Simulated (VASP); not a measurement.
# A VASP study of VO2 (PBEsol + U): structure first, properties next, part 11 of 14

Wanted: the relaxed cell of VO2 and its properties. The start is a cell from a database of measured crystal structures.

VASP 6.6.1, plane waves and PAW; the level of theory is named at each step.

Still holding for the runs below: The magnetic order is the lowest of the few collinear ones that converged above; longer or canted patterns were not tried.

So far, gap on the k-mesh (eV): step 2 (magnetic order: ferromagnetic) 1.48; step 6 (magnetic order: antiferromagnetic, q = (1/2, 1/2, 0)) 1.57; step 9 (full relaxation (PBEsol + U)) 1.29; step 10 (second relaxation) 1.25; step 11 (single point with fields (PBEsol + U)) 1.25.

The database entry behind the starting cell differs from later determinations by our own check (a about 0.6 % short), so it need not match the best structure at ambient conditions.

**13. Total and projected DOS (PBEsol + U)**

Level of this step: PBEsol, DFT+U (V d 5 eV), spin-polarised from a ferromagnetic start; plane waves and PAW (V_sv, O) (VASP).

Here the states are counted by energy and projected on the atoms. The mesh is finer than in the run before.

Input file INCAR:

```
SYSTEM = VO2
PREC = Accurate
ENCUT = 520
EDIFF = 1E-06
NELM = 100
ISMEAR = -5
SIGMA = 0.05
LREAL = .FALSE.
ALGO = Normal
GGA = PS
NBANDS = 46
ISPIN = 2
MAGMOM = 1.089 1.089 -0.056 -0.056 -0.056 -0.056
LDAU = .TRUE.
LDAUTYPE = 2
LDAUL = 2 -1
LDAUU = 5 0
LDAUJ = 0 0
LDAUPRINT = 1
LASPH = .TRUE.
LMAXMIX = 4
LORBIT = 11
LWAVE = .FALSE.
LCHARG = .FALSE.
KPAR = 8
NEDOS = 2001
```

Input file POSCAR:

```
VO2
1.0
    4.4775471538      0.0000000000      0.0000000000
    0.0000000000      4.4775471538      0.0000000000
    0.0000000000      0.0000000000      3.0190919080
V O
2 4
Direct
    0.0000000000      0.0000000000      0.0000000000
    0.5000000000      0.5000000000      0.5000000000
    0.3003669100      0.3003669100      0.0000000000
    0.1996330900      0.8003669100      0.5000000000
    0.6996330900      0.6996330900      0.0000000000
    0.8003669100      0.1996330900      0.5000000000
```

Input file KPOINTS:

```
Automatic mesh
0
Gamma
8 8 11
0 0 0
```

PAW data sets: V_sv and O (PBE family, release 64).

On the command line:

```sh
mpirun -np 8 vasp_std
```

What it wrote:

```text
[... set-up lines as in an earlier step ...]
 entering main loop
       N       E                     dE             d eps       ncg     rms          rms(c)
DAV:   1     0.597480195559E+03    0.59748E+03   -0.25403E+04 16584   0.118E+03
DAV:   2    -0.218897560601E+02   -0.61937E+03   -0.57976E+03 17352   0.397E+02
DAV:   3    -0.623743202861E+02   -0.40485E+02   -0.39850E+02 19052   0.112E+02
DAV:   4    -0.627819647397E+02   -0.40764E+00   -0.40717E+00 17754   0.119E+01
DAV:   5    -0.627845985575E+02   -0.26338E-02   -0.26337E-02 17976   0.100E+00    0.446E+01
DAV:   6    -0.481371068169E+02    0.14647E+02   -0.40396E+01 20186   0.607E+01    0.221E+01
DAV:   7    -0.470716431042E+02    0.10655E+01   -0.18891E+01 17236   0.415E+01    0.188E+01
DAV:   8    -0.464799185705E+02    0.59172E+00   -0.14875E+00 17354   0.115E+01    0.783E+00
DAV:   9    -0.463850017381E+02    0.94917E-01   -0.37393E-01 18036   0.682E+00    0.238E+00
DAV:  10    -0.464730342374E+02   -0.88032E-01   -0.10340E-01 17332   0.220E+00    0.156E+00
DAV:  11    -0.464951183921E+02   -0.22084E-01   -0.15696E-02 17946   0.104E+00    0.479E-01
DAV:  12    -0.464965934388E+02   -0.14750E-02   -0.70599E-03 17492   0.716E-01    0.198E-01
DAV:  13    -0.464967154441E+02   -0.12201E-03   -0.39916E-04 17702   0.152E-01    0.963E-02
DAV:  14    -0.464967769961E+02   -0.61552E-04   -0.16102E-04 17552   0.729E-02    0.406E-02
DAV:  15    -0.464967903136E+02   -0.13317E-04   -0.20729E-05 18172   0.464E-02    0.336E-02
DAV:  16    -0.464967997335E+02   -0.94199E-05   -0.12795E-05 17340   0.366E-02    0.737E-03
DAV:  17    -0.464968001102E+02   -0.37674E-06   -0.12252E-06 13154   0.947E-03
   1 F= -.46496800E+02 E0= -.46496800E+02  d E =0.000000E+00  mag=     1.9999
```

Run time: 81 s. Hardware: 8 MPI ranks of AMD EPYC 7R43, shared host; peak memory 3.5 GiB.

From OUTCAR (step 13):

```text
   k-points           NKPTS =     90   k-points in BZ     NKDIM =     90   number of bands    NBANDS=     46

   NELECT =      50.0000    total number of electrons

atom =   1  type =  1  l = 2

 onsite density matrix

spin component  1

  0.5455  0.0000  0.2543  0.0000 -0.0000
  0.0000  0.2127  0.0000 -0.0798  0.0000
  0.2543  0.0000  0.7726  0.0000 -0.0000
  0.0000 -0.0798  0.0000  0.2127  0.0000
 -0.0000  0.0000 -0.0000  0.0000  0.1569

spin component  2

  0.2272  0.0000 -0.1169  0.0000  0.0000
  0.0000  0.1826  0.0000 -0.0805  0.0000
 -0.1169  0.0000  0.1298  0.0000 -0.0000
  0.0000 -0.0805  0.0000  0.1826  0.0000
  0.0000  0.0000 -0.0000  0.0000  0.1144

 occupancies and eigenvectors

  o =  0.0519  v =  0.0000  0.0000  0.0000  0.0000  0.0000 -0.5547  0.0000 -0.8320  0.0000 -0.0000      0.0000  0.0000  0.0000  0.0000  0.0000  0.0000  0.0000  0.0000  0.0000  0.0000
  o =  0.1021  v =  0.0000  0.0000  0.0000  0.0000  0.0000 -0.0000 -0.7071 -0.0000 -0.7071  0.0000      0.0000  0.0000  0.0000  0.0000  0.0000  0.0000  0.0000  0.0000  0.0000  0.0000
  o =  0.1144  v =  0.0000  0.0000  0.0000  0.0000  0.0000  0.0000 -0.0000  0.0000 -0.0000 -1.0000      0.0000  0.0000  0.0000  0.0000  0.0000  0.0000  0.0000  0.0000  0.0000  0.0000
  o =  0.1329  v =  0.0000 -0.7071  0.0000 -0.7071  0.0000  0.0000  0.0000  0.0000  0.0000  0.0000      0.0000  0.0000  0.0000  0.0000  0.0000  0.0000  0.0000  0.0000  0.0000  0.0000
  o =  0.1569  v =  0.0000 -0.0000 -0.0000  0.0000 -1.0000  0.0000  0.0000  0.0000  0.0000  0.0000      0.0000  0.0000  0.0000  0.0000  0.0000  0.0000  0.0000  0.0000  0.0000  0.0000
  o =  0.2631  v =  0.0000  0.0000  0.0000  0.0000  0.0000 -0.0000 -0.7071 -0.0000  0.7071 -0.0000      0.0000  0.0000  0.0000  0.0000  0.0000  0.0000  0.0000  0.0000  0.0000  0.0000
  o =  0.2925  v =  0.0000  0.7071  0.0000 -0.7071 -0.0000  0.0000  0.0000  0.0000  0.0000  0.0000      0.0000  0.0000  0.0000  0.0000  0.0000  0.0000  0.0000  0.0000  0.0000  0.0000
  o =  0.3051  v =  0.0000  0.0000  0.0000  0.0000  0.0000 -0.8320  0.0000  0.5547 -0.0000 -0.0000      0.0000  0.0000  0.0000  0.0000  0.0000  0.0000  0.0000  0.0000  0.0000  0.0000
  o =  0.3805  v = -0.8390 -0.0000  0.5442  0.0000 -0.0000  0.0000  0.0000  0.0000  0.0000  0.0000      0.0000  0.0000  0.0000  0.0000  0.0000  0.0000  0.0000  0.0000  0.0000  0.0000
  o =  0.9376  v = -0.5442  0.0000 -0.8390  0.0000  0.0000  0.0000  0.0000  0.0000  0.0000  0.0000      0.0000  0.0000  0.0000  0.0000  0.0000  0.0000  0.0000  0.0000  0.0000  0.0000

atom =   2  type =  1  l = 2

 onsite density matrix

spin component  1

  0.5455  0.0000 -0.2543  0.0000 -0.0000
  0.0000  0.2127  0.0000  0.0798  0.0000
 -0.2543  0.0000  0.7726  0.0000  0.0000
  0.0000  0.0798  0.0000  0.2127  0.0000
 -0.0000  0.0000  0.0000  0.0000  0.1569

spin component  2

 occupancies and eigenvectors

  o =  0.0519  v =  0.0000  0.0000  0.0000  0.0000  0.0000 -0.5547  0.0000  0.8320 -0.0000 -0.0000      0.0000  0.0000  0.0000  0.0000  0.0000  0.0000  0.0000  0.0000  0.0000  0.0000
  o =  0.1021  v =  0.0000  0.0000  0.0000  0.0000  0.0000 -0.0000 -0.7071  0.0000  0.7071 -0.0000      0.0000  0.0000  0.0000  0.0000  0.0000  0.0000  0.0000  0.0000  0.0000  0.0000
  o =  0.1144  v =  0.0000  0.0000  0.0000  0.0000  0.0000 -0.0000 -0.0000  0.0000  0.0000  1.0000      0.0000  0.0000  0.0000  0.0000  0.0000  0.0000  0.0000  0.0000  0.0000  0.0000
  o =  0.1329  v =  0.0000  0.7071  0.0000 -0.7071 -0.0000  0.0000  0.0000  0.0000  0.0000  0.0000      0.0000  0.0000  0.0000  0.0000  0.0000  0.0000  0.0000  0.0000  0.0000  0.0000
  o =  0.1569  v =  0.0000 -0.0000  0.0000  0.0000 -1.0000  0.0000  0.0000  0.0000  0.0000  0.0000      0.0000  0.0000  0.0000  0.0000  0.0000  0.0000  0.0000  0.0000  0.0000  0.0000
  o =  0.2631  v =  0.0000  0.0000  0.0000  0.0000  0.0000 -0.0000 -0.7071  0.0000 -0.7071  0.0000      0.0000  0.0000  0.0000  0.0000  0.0000  0.0000  0.0000  0.0000  0.0000  0.0000
  o =  0.2925  v =  0.0000 -0.7071  0.0000 -0.7071  0.0000  0.0000  0.0000  0.0000  0.0000  0.0000      0.0000  0.0000  0.0000  0.0000  0.0000  0.0000  0.0000  0.0000  0.0000  0.0000
  o =  0.3051  v =  0.0000  0.0000  0.0000  0.0000  0.0000 -0.8320  0.0000 -0.5547  0.0000 -0.0000      0.0000  0.0000  0.0000  0.0000  0.0000  0.0000  0.0000  0.0000  0.0000  0.0000
  o =  0.3805  v = -0.8390  0.0000 -0.5442  0.0000 -0.0000  0.0000  0.0000  0.0000  0.0000  0.0000      0.0000  0.0000  0.0000  0.0000  0.0000  0.0000  0.0000  0.0000  0.0000  0.0000
  o =  0.9376  v = -0.5442  0.0000  0.8390  0.0000  0.0000  0.0000  0.0000  0.0000  0.0000  0.0000      0.0000  0.0000  0.0000  0.0000  0.0000  0.0000  0.0000  0.0000  0.0000  0.0000

 E-fermi :   5.0756

 spin component 1
 k-point     1 :       0.0000    0.0000    0.0000
  band No.  band energies     occupation
    ...
     22       3.3857      1.00000
     23       4.0629      1.00000
     24       4.4893      1.00000
     25       4.4893      1.00000
     26       5.0538      1.00000
     27       6.5129      0.00000
     28       6.6277      0.00000
     29       6.6277      0.00000
     30       7.3930      0.00000
     31       8.6905      0.00000
    ...

 k-point     2 :       0.1250    0.0000    0.0000
  band No.  band energies     occupation
    ...
     22       3.4402      1.00000
     23       3.9180      1.00000
     24       4.2355      1.00000
     25       4.4026      1.00000
     26       4.9831      1.00000
     27       6.6423      0.00000
     28       6.7013      0.00000
     29       6.7560      0.00000
     30       7.6065      0.00000
     31       8.6108      0.00000
    ...

  Total       -0.0179953     -0.0179953      0.0139823      0.0000000      0.0000000      0.0000000
  in kB       -0.4763348     -0.4763348      0.3701113      0.0000000      0.0000000      0.0000000
  external PRESSURE =      -0.1941861 kB  Pullay stress =       0.0000000 kB

 POSITION                                       TOTAL-FORCE (eV/Angst)
 -----------------------------------------------------------------------------------
      0.00000      0.00000      0.00000         0.000000      0.000000     -0.000000
      2.23877      2.23877      1.50955         0.000000      0.000000     -0.000000
      1.34491      1.34491      0.00000         0.003367      0.003367      0.000000
      0.89387      3.58368      1.50955        -0.003367      0.003367      0.000000
      3.13264      3.13264      0.00000        -0.003367     -0.003367     -0.000000
      3.58368      0.89387      1.50955         0.003367     -0.003367     -0.000000
 -----------------------------------------------------------------------------------
    total drift:                                0.000000      0.000000      0.000000

  FREE ENERGIE OF THE ION-ELECTRON SYSTEM (eV)
  ---------------------------------------------------
  free  energy   TOTEN  =       -46.4968001102 eV

  energy  without entropy=      -46.4968001102  energy(sigma->0) =      -46.49680011

[... 11 parts as in an earlier step ...]

[... 12 further parts left out ...]
```

Numbers from this step:

```yaml
irreducible_k_points: 90
fermi_energy: 5.076 eV
pressure: -0.01942 GPa
moment_of_the_cell_from_the_last_line_of_the_log: 2.000 μB
conduction_bottom_at_k: 0.5, 0, 0.4545
gap_on_the_k_mesh: 1.196 eV
```

The density of states has structure finer than the step of the table below, so its rows give means over 1 eV, whole bins alone (the curve runs from -12.0 to 4.44 eV). Peaks (eV: height): total up -2.9: 3.42, -1.6: 4.16, -1.0: 3.64, 3.0: 3.29; total down -5.1: 3.53, 2.8: 3.62, 3.7: 4.51, 4.1: 3.46; V d up -1.6: 2.22, 2.0: 2.34, 3.0: 2.45, 3.5: 1.78; V d down 2.8: 3.06, 3.4: 2.72, 3.7: 3.55, 4.1: 2.89; O p up -4.1: 1.41, -2.9: 1.90, -2.4: 1.48, -1.0: 2.02.

States under -12.0 eV and over 4.4 eV are left out. Density of states against energy, zero at the valence-band top; means over each step; 7 of 12 lines; values in states/eV/cell:

```tsv
energy (eV)	total up	total down	V d up	V d down	O p up	O p down	V p up
-8	0	0	0	0	0	0	0
-7	0.205	0	0.0664	0	0.0800	0	0.00231
-6	1.33	0.374	0.388	0.0631	0.543	0.190	0.0410
-5	1.99	2.76	0.471	0.444	0.919	1.38	0.0467
-4	2.27	2.23	0.541	0.463	1.14	1.20	0.0504
-3	2.54	2.61	0.467	0.269	1.38	1.58	0.108
-2	2.58	2.20	0.815	0.198	1.21	1.42	0.0510
-1	2.91	1.77	0.881	0.0706	1.48	1.26	0.0591
0	0.161	0.0649	0.0114	2.6e-4	0.114	0.0502	0.00149
1	0.340	0	0.287	0	0.0175	0	0.00115
2	1.99	0.695	1.62	0.595	0.193	0.0269	0.00841
3	2.10	2.64	1.57	2.17	0.341	0.217	0.00659
```

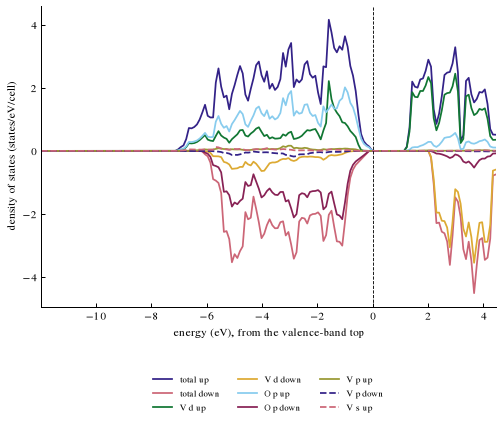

Density of states against energy. Down spins are drawn negative.

The gap on this mesh is 1.20 eV. In the top eV of the valence band the largest shares in the PAW spheres are O p 63 % and V d 16 %; in the lowest eV of the conduction band, V d 83 % and O p 8 %. The rest lies in smaller channels or between the spheres.

(Part 11 of 14 ends here.)

[Lines on the potential files, build, host, timing and source positions are cut from VASP's logs without a mark.]

[Logs are printed without paths, hosts, clocks, repeated set-up lines and the standing remarks that a program may print on its own settings, such as how far it seeks lower states.]

[Hosts, paths, dates, database ids (printed as entryN), source tags and the programs' standing remarks are cut or masked in the printed files.]

[A measured line is paired with the nearest computed mode of its activity, which favours agreement.]

[In band tables of VASP the shares of atoms and orbitals are scaled to a sum of 1 inside the atoms' spheres.]
